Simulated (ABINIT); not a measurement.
# Quasiparticle gap of AgBr (Bromargyrite) in ABINIT, part 2 of 2

Aim: the G0W0 gap of AgBr (Bromargyrite) on PBE, step by step.

ABINIT 10.8.3; PBE and many-body steps on it, plane waves. Known limits of the many-body steps: not at the basis limit; d shell near the gap, gap tends to lie low; no spin-orbit coupling; coarse k mesh.

So far. Step 2 (Ground state): The gap is indirect, with the least direct gap 1.87 eV higher. Step 3 (Bands along the symmetry lines): The gap is 0.676 eV, as in the run before at this level.

### 4. Empty states on the mesh, 4×4×4 mesh, 99 bands

Level of this step: DFT, PBE, plane waves, norm-conserving pseudopotentials (ABINIT).

The sums over transitions need many empty states on a uniform mesh; this step solves for them.

The input, run.abi:

```
acell 3*1.0 Angstrom
rprim 
  0.000000000000 2.887250000000 2.887250000000
  2.887250000000 0.000000000000 2.887250000000
  2.887250000000 2.887250000000 0.000000000000
ntypat 2
znucl 47 35
natom 2
typat 1 2
xred 
  0.000000000000 0.000000000000 0.000000000000
  0.500000000000 0.500000000000 0.500000000000
pp_dirpath "pseudos"
pseudos "Ag.upf, Br.upf"
ecut 37
ngkpt 4 4 4
nshiftk 1
shiftk 0 0 0
kptopt 1
chksymbreak 0
irdden 1
istwfk *1
nband 99
prtvol 0
optdriver 6
gwr_task "HDIAGO"
paral_kgb 0
occopt 1
indata_prefix "in"
outdata_prefix "out"
tmpdata_prefix "tmp"
```

On the command line:

```sh
OMP_NUM_THREADS=1 mpirun -n 8 abinit run.abi > log
```

Numbers of over 12 decimals in the logs are rounded to 6 here.

The program printed:

```text
[banner, memory and clock lines left out]
.Version 10.8.3 of ABINIT. v10.8.2 released Aug 2026.

 Symmetries : space group Fm -3 m (#225); Bravais cF (face-center cubic)
[... echo of the input left out ...]
== DATASET  1 ==================================================================
-   mpi_nproc: 8, omp_nthreads: 1 (-1 if OMP is not activated)

--- !DatasetInfo
iteration_state: {dtset: 1, }
dimensions: {natom: 2, nkpt: 8, mband: 99, nsppol: 1, nspinor: 1, nspden: 1, mpw: 3512, }
cutoff_energies: {ecut:  37.0, pawecutdg:  -1.0, }
electrons: {nelect:   2.60000000E+01, charge:   0.00000000E+00, occopt:   1.00000000E+00, tsmear:   1.00000000E-02, }

.Using double precision arithmetic; gwpc =  8

- Reading GS density from: in_DEN

--- Pseudopotential description ------------------------------------------------
- Ag Generated using ONCVPSP code by D. R. Hamann
- 47.00000  19.00000  171031                  znucl, zion, pspdat
12 -101130 2 -1 1538                          pspcod,pspxc,lmax,lloc,mmax
     nproj     2     2     2
  pspatm : epsatm=   27.55768671
         --- l  ekb(1:nproj) -->
             0    9.557566   -0.414742
             1    3.443234   -0.133519
             2   -1.597169   -0.391124
 pspatm: atomic psp has been read  and splines computed

- Br Generated using ONCVPSP code by D. R. Hamann
- 35.00000   7.00000  171031                  znucl, zion, pspdat
12 -101130 2 -1 1098                          pspcod,pspxc,lmax,lloc,mmax
     nproj     2     2     2
  pspatm : epsatm=   11.64859065
         --- l  ekb(1:nproj) -->
             0    8.455549    0.878460
             1    5.292495    0.880691
             2    2.589748    0.385882
 pspatm: atomic psp has been read  and splines computed

   1.01936321E+03                                ecore*ucvol(ha*bohr**3)

 Total charge density [el/Bohr^3]
)     Maximum=    2.1427E+00  at reduced coord.    0.0667    0.9111    0.9778
)     Minimum=    2.0579E-03  at reduced coord.    0.5111    0.4889    0.4889
   Integrated=    2.6000E+01

 === KS gaps after direct diagonalization ===
 Indirect band gap semiconductor
 Fundamental gap:     0.676 (eV)
   VBM:     4.662 (eV) at k: [ 5.0000E-01,  0.0000E+00,  0.0000E+00]
   CBM:     5.338 (eV) at k: [ 0.0000E+00,  0.0000E+00,  0.0000E+00]
 Direct gap:         2.544 (eV) at k: [ 0.0000E+00,  0.0000E+00,  0.0000E+00]

== END DATASET(S) ==============================================================

 -outvars: echo values of variables after computation  --------
           etotal      0.0000000000E+00
            nband          99
             nkpt           8
          spgroup         225
 [... the other variables as echoed above ...]

 Calculation completed.
```

The job ended after 31 s (8 MPI ranks of Arm Neoverse V2, shared host; peak memory 5.7 GiB).

This step gave:

```
gap                                                           : 0.6764 eV
k of the valence top                                          : 0.5, 0, 0
k of the conduction bottom                                    : 0, 0, 0
least direct gap                                              : 2.544 eV
k points computed                                             : 8
lowest point of the top converged band, above the valence top : 72.4333 eV
```

On this mesh the gap is 0.676 eV.

### 5. Screening, 4×4×4 mesh, 91 bands, screening to 136.1 eV

The RPA dielectric matrix is built and inverted for each q.

This step: RPA screening on PBE, plane waves, norm-conserving pseudopotentials.

Changes to run.abi since step 4:

```diff
@@ -20,10 +20,11 @@
 chksymbreak 0
-irdden 1
 istwfk *1
-nband 99
-prtvol 0
-optdriver 6
-gwr_task "HDIAGO"
-paral_kgb 0
 occopt 1
+irdwfk 1
+optdriver 3
+nband 91
+ecuteps 5
+inclvkb 2
+awtr 1
+symchi 1
 indata_prefix "in"
```

The program printed:

```text
.Version 10.8.3 of ABINIT. v10.8.2 released Aug 2026.

 Symmetries : space group Fm -3 m (#225); Bravais cF (face-center cubic)
[... echo of the input left out ...]
== DATASET  1 ==================================================================
-   mpi_nproc: 8, omp_nthreads: 1 (-1 if OMP is not activated)

--- !DatasetInfo
iteration_state: {dtset: 1, }
dimensions: {natom: 2, nkpt: 8, mband: 91, nsppol: 1, nspinor: 1, nspden: 1, mpw: 3512, }
cutoff_energies: {ecut:  37.0, pawecutdg:  -1.0, }
electrons: {nelect:   2.60000000E+01, charge:   0.00000000E+00, occopt:   1.00000000E+00, tsmear:   1.00000000E-02, }

 SCREENING: Calculation of the susceptibility and dielectric matrices

 Based on a program developped by R.W. Godby, V. Olevano, G. Onida, and L. Reining.
 Incorporated in ABINIT by V. Olevano, G.-M. Rignanese, and M. Torrent.
.Using double precision arithmetic ; gwpc =  8

[... cell and pseudopotentials left out ...]
--------------------------------------------------------------------------------

 ==== K-mesh for the wavefunctions ====
 Number of points in the irreducible wedge :     8
[... list of points left out ...]
 Together with 48 symmetry operations and time-reversal symmetry
 yields    64 points in the full Brillouin Zone.

 ==== Q-mesh for the screening function ====
 Number of points in the irreducible wedge :     8
[... list of points left out ...]
 Together with 48 symmetry operations and time-reversal symmetry
 yields    64 points in the full Brillouin Zone.

 setmesh: FFT mesh size selected  =    30x   30x   30
          total number of points  =        27000

 vcoul_init : cutoff-mode = AUXILIARY_FUNCTION
 q-points for optical limit:   1
     1)      0.000010    0.000020    0.000030

- screening: taking advantage of time-reversal symmetry
- Maximum band index for partially occupied states nbvw = 13
- Remaining bands to be divided among processors   nbcw = 78
- Number of bands treated by each node ~9

 Number of electrons calculated from density =   26.0000; Expected =   26.0000
 average of density, n =  0.080038
 r_s =    1.4395
 omega_plasma =   27.2899 [eV]

 calculating chi0 at frequencies [eV] :
  1    0.000000E+00    0.000000E+00
  2    0.000000E+00    2.728993E+01

--------------------------------------------------------------------------------
  q-point number  1        q = ( 0.000000, 0.000000, 0.000000) [r.l.u.]
--------------------------------------------------------------------------------
[... chi0 elements left out ...]
 For q-point:  0.000010 0.000020 0.000030
  dielectric constant =   6.7310
  dielectric constant without local fields =   7.2662

  Average fulfillment of the sum rule on Im[epsilon] for q-point    1 :     62.69  [%]
[... wings left out ...]
  q-point number  2        q = ( 0.250000, 0.000000, 0.000000) [r.l.u.]
--------------------------------------------------------------------------------
[... chi0 elements left out ...]
  Average fulfillment of the sum rule on Im[epsilon] for q-point    2 :     76.87  [%]

 [... 6 further q-points ...]
```

Wall time 11 s (8 MPI ranks); peak memory 1.4 GiB.

This step gave:

```
ε∞ with local fields, on this mesh, along the program's q direction : 6.731
the same without local fields                                       : 7.266
plasma frequency                                                    : 27.29 eV
plane waves in the screening matrix                                 : 169
```

Local fields lower ε∞ by 7 %. On a Γ-centred mesh this coarse the value itself is usually too large, while a short band sum pulls it down.

### 6. Self-energy, 4×4×4 mesh, 91 bands, screening to 136.1 eV

The self-energy is evaluated for the states that the input lists, and the levels follow from it, in one-shot runs by the linearised quasiparticle equation.

This step: G0W0 on PBE, plane waves, norm-conserving pseudopotentials.

Changes to run.abi since step 5:

```diff
@@ -23,8 +23,17 @@
 irdwfk 1
-optdriver 3
+optdriver 4
 nband 91
+gwcalctyp 0
+ecutsigx 37
+symsigma 1
+nkptgw 2
+kptgw 
+  0.5000000000 0.0000000000 0.0000000000
+  0.0000000000 0.0000000000 0.0000000000
+bdgw 
+  12 15
+  11 17
 ecuteps 5
-inclvkb 2
-awtr 1
-symchi 1
+irdscr 1
+ppmodel 1
 indata_prefix "in"
```

The program printed:

```text
.Version 10.8.3 of ABINIT. v10.8.2 released Aug 2026.

 Symmetries : space group Fm -3 m (#225); Bravais cF (face-center cubic)
[... echo of the input left out ...]
== DATASET  1 ==================================================================
-   mpi_nproc: 8, omp_nthreads: 1 (-1 if OMP is not activated)

--- !DatasetInfo
iteration_state: {dtset: 1, }
dimensions: {natom: 2, nkpt: 8, mband: 91, nsppol: 1, nspinor: 1, nspden: 1, mpw: 3512, }
cutoff_energies: {ecut:  37.0, pawecutdg:  -1.0, }
electrons: {nelect:   2.60000000E+01, charge:   0.00000000E+00, occopt:   1.00000000E+00, tsmear:   1.00000000E-02, }

 SIGMA: Calculation of the GW corrections

 Based on a program developped by R.W. Godby, V. Olevano, G. Onida, and L. Reining.
 Incorporated in ABINIT by V. Olevano, G.-M. Rignanese, and M. Torrent.
.Using double precision arithmetic ; gwpc =  8

[... cell and pseudopotentials left out ...]
--------------------------------------------------------------------------------

 ==== K-mesh for the wavefunctions ====
 Number of points in the irreducible wedge :     8
[... list of points left out ...]
 Together with 48 symmetry operations and time-reversal symmetry
 yields    64 points in the full Brillouin Zone.

 ==== Q-mesh for screening function ====
 Number of points in the irreducible wedge :     8
[... list of points left out ...]
 Together with 48 symmetry operations and time-reversal symmetry
 yields    64 points in the full Brillouin Zone.

 vcoul_init : cutoff-mode = AUXILIARY_FUNCTION
 q-points for optical limit:   1
     1)      0.000010    0.000020    0.000030
 setmesh: FFT mesh size selected  =    45x   45x   45
          total number of points  =        91125

 Number of electrons calculated from density =   26.0000; Expected =   26.0000
 average of density, n =  0.080038
 r_s =    1.4395
 omega_plasma =   27.2899 [eV]

 === KS Band Gaps ===
  >>>> For spin  1
   Minimum direct gap =   2.5442 [eV], located at k-point      :   0.0000  0.0000  0.0000
   Fundamental gap    =   0.6764 [eV], Top of valence bands at :   0.5000  0.0000  0.0000
                                       Bottom of conduction at :   0.0000  0.0000  0.0000
 SIGMA fundamental parameters:
 PLASMON POLE MODEL  1
 number of plane-waves for SigmaX                 3479
 number of plane-waves for SigmaC and W            169
 number of plane-waves for wavefunctions          3479
 number of bands                                    91
 number of independent spin polarizations            1
 number of spinorial components                      1
 number of k-points in IBZ                           8
 number of q-points in IBZ                           8
 number of symmetry operations                      48
 number of k-points in BZ                           64
 number of q-points in BZ                           64
 number of frequencies for dSigma/dE                 9
 frequency step for dSigma/dE [eV]                0.25
 number of omega for Sigma on real axis              0
 max omega for Sigma on real axis  [eV]           0.00
 zcut for avoiding poles [eV]                     0.10

 EPSILON^-1 parameters (SCR file):
 dimension of the eps^-1 matrix on file            169
 dimension of the eps^-1 matrix used               169
 number of plane-waves for wavefunctions          3479
 number of bands                                    91
 number of q-points in IBZ                           8
 number of frequencies                               2
 number of real frequencies                          1
 number of imag frequencies                          1

 matrix elements of self-energy operator (all in [eV])

 Perturbative Calculation

--- !SelfEnergy_ee
iteration_state: {dtset: 1, }
kpoint     : [   0.500,    0.000,    0.000, ]
spin       : 1
KS_gap     :    3.789
QP_gap     :    4.517
Delta_QP_KS:    0.728
data: !SigmaeeData |
     Band     E0 <VxcDFT>   SigX SigC(E0)      Z dSigC/dE  Sig(E)    E-E0       E
       12   4.662 -19.756 -24.013   3.549   0.798  -0.253 -20.321  -0.565   4.097
       13   4.662 -19.756 -24.013   3.549   0.798  -0.253 -20.321  -0.565   4.097
       14   8.451  -8.729  -4.696  -3.837   0.832  -0.202  -8.566   0.163   8.614
       15  11.151 -13.263  -7.266  -4.893   0.798  -0.253 -12.382   0.882  12.033

--- !SelfEnergy_ee
iteration_state: {dtset: 1, }
kpoint     : [   0.000,    0.000,    0.000, ]
spin       : 1
KS_gap     :    2.544
QP_gap     :    3.645
Delta_QP_KS:    1.101
data: !SigmaeeData |
     Band     E0 <VxcDFT>   SigX SigC(E0)      Z dSigC/dE  Sig(E)    E-E0       E
       11   2.794 -13.189 -16.662   2.531   0.797  -0.254 -13.940  -0.751   2.043
       12   2.794 -13.189 -16.662   2.531   0.797  -0.254 -13.940  -0.751   2.043
       13   2.794 -13.189 -16.662   2.531   0.797  -0.254 -13.940  -0.751   2.043
       14   5.338 -10.519  -6.429  -3.666   0.826  -0.211 -10.169   0.350   5.688
       15  14.594 -11.297  -6.448  -4.234   0.817  -0.224 -10.794   0.503  15.097
       16  14.594 -11.297  -6.448  -4.234   0.817  -0.224 -10.794   0.503  15.097
       17  14.594 -11.297  -6.448  -4.234   0.817  -0.224 -10.794   0.503  15.097

== END DATASET(S) ==============================================================
================================================================================

 -outvars: echo values of variables after computation  --------
           etotal      0.0000000000E+00
            nband          91
             nkpt           8
          spgroup         225
 [... the other variables as echoed above ...]

 Calculation completed.
```

Wall time 4.2 s (8 MPI ranks); peak memory 1.3 GiB.

This step gave:

| Property | Result |
| --- | --- |
| G0W0 gap on the points computed | 1.591 eV |
| starting gap on the mesh | 0.6764 eV |
| k of the valence top | 0.5, 0, 0 |
| k of the conduction bottom | 0, 0, 0 |
| Z at the valence top | 0.798 |
| Z at the conduction bottom | 0.826 |
| least direct G0W0 gap on the computed points | 3.645 eV |

The gap on the mesh goes from 0.68 eV to 1.59 eV, a correction of +0.91 eV.

Limits: finite bands, cutoff and mesh; d shell near the gap, gap tends to lie low; no spin-orbit coupling; coarse k mesh. v1 is the top filled band, c1 the lowest empty one. Levels before and after the correction, in eV, zero at the valence-band top of each column:

```
           conduction bottom  valence top
Kohn-Sham               0.68         0.00
     G0W0               1.59         0.00
```

```
                     level  energy (eV)
Kohn-Sham  (0.5 0 0) v2-v1        0.000
Kohn-Sham     (0.5 0 0) c1        3.789
Kohn-Sham     (0.5 0 0) c2        6.489
Kohn-Sham          Γ v3-v1       -1.868
Kohn-Sham             Γ c1        0.676
Kohn-Sham          Γ c2-c4        9.932
     G0W0  (0.5 0 0) v2-v1        0.000
     G0W0     (0.5 0 0) c1        4.517
     G0W0     (0.5 0 0) c2        7.936
     G0W0          Γ v3-v1       -2.054
     G0W0             Γ c1        1.591
     G0W0          Γ c2-c4       11.000
```

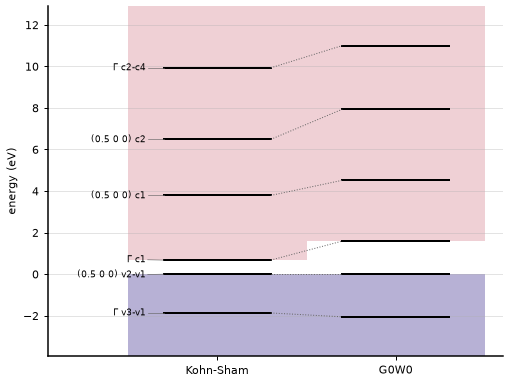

Levels before and after the correction. Shaded: valence and conduction bands.

### 7. Where the time went

Times are wall times on 8 MPI ranks of Arm Neoverse V2, shared host, good to a factor of about two.

```
                          step   time  share  memory (GiB)
                  ground state  6.1 s   10 %           0.6
bands along the symmetry lines  8.9 s   15 %          0.54
      empty states on the mesh   31 s   50 %           5.7
                     screening   11 s   18 %           1.4
                   self-energy  4.2 s    7 %           1.3
```

### 8. Outcome

```yaml
pbe_gap: 0.68 eV, indirect
g0w0_gap_on_the_mesh: 1.59 eV
gw_settings: 4×4×4 mesh, 91 bands, screening to 136.1 eV, Godby-Needs plasmon pole
known_limits: not at the basis limit; d shell near the gap, gap tends to lie low; no spin-orbit coupling; coarse k mesh
```

**Reading.** G0W0 moves the gap on the mesh from 0.68 eV to 1.59 eV (+0.91 eV), with Z of 0.80 and 0.83 at the edges. Local fields lower the RPA ε∞ on this mesh from 7.27 to 6.73; a Γ-centred mesh this coarse tends to raise both, most where the direct gap is narrow, while a short band sum lowers them. Only 2 of the mesh's irreducible points were corrected, so a valley elsewhere could overtake. The dearest step here is «empty states on the mesh». Bands and cutoff are finite, so the gap is not at the basis limit. The miss can reach some tenths of an eV and take either sign; the mesh is an error of its own. In the G0W0 run levels were corrected at 2 k points alone, so a gap called «on the mesh» is the least over those, and an edge elsewhere would be missed. The 4×4×4 mesh is coarse for this cell, which bears on the long-range parts of exchange and screening. A d shell, filled or nearly so, lies near the gap. One-shot GW converges very slowly in bands there, not always from below, and on a semilocal start the gap tends to come out low; starts rich in exact exchange can overshoot instead. The many-body steps are scalar-relativistic: spin-orbit coupling is not in them.

[Paths, hosts, dates, memory and timing lines, banners, echoed tables and standing remarks are left out of the program output.]

[Logs are printed without paths, hosts, clocks, repeated set-up lines and the standing remarks that a program may print on its own settings, such as how far it seeks lower states.]

[Runs of the session that timed out or met a known fault of the program may be left out.]

[Hosts, paths, dates, database ids (printed as entryN), source tags and the programs' standing remarks are cut or masked in the printed files.]

[G0W0 gaps are taken among the corrected bands and points alone; a level outside them can change the order at an edge.]

[Where the unnamed code stands beside ABINIT at settings called matched, ABINIT's density can come from a denser mesh and the files from another edition; pairs whose starting gaps differed by over 0.03 eV were left out, so agreement reads better than it is.]
